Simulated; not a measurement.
# Electron bands of ZrO₂ by LDA and PBEsol

ZrO₂, cubic, space group Fm3̄m (No. 225), a = 5.070 Å. The same cell and path were run with LDA and PBEsol. Each set has its zero at its own valence-band top.

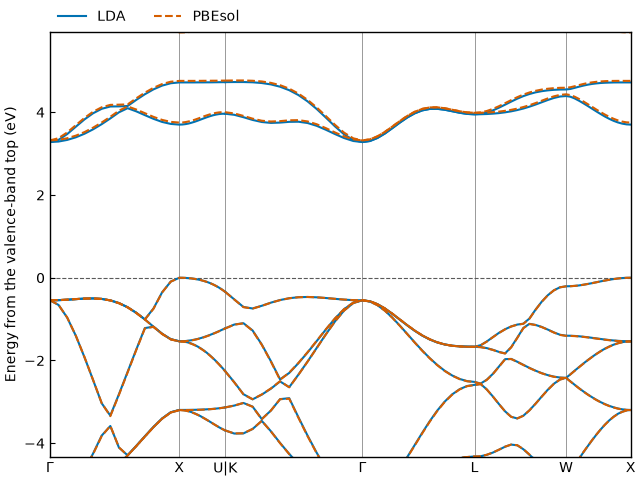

| functional | gap on the path (eV) | smallest vertical gap (eV) | valence top | conduction bottom |
| --- | --- | --- | --- | --- |
| LDA | 3.28 | 3.70 | X | Γ |
| PBEsol | 3.32 | 3.75 | X | Γ |

PBEsol gives the widest gap on this path, 3.32 eV, and LDA the narrowest, 3.28 eV: 0.04 eV apart. Both band edges stay at the same points. Pure ZrO₂ takes this form only at high temperature.

Unless a measurement is named, the values are calculated.

Run times and hardware (SCF, bands and DOS, ZrO2, 3 atoms, k-mesh 10×10×10, cutoff 420 eV, dense mesh 16×16×16), all on 2 threads of Arm Neoverse V1, shared host:

| level | wall time |
| --- | --- |
| LDA | 3.8 s |
| PBEsol | 3.8 s |
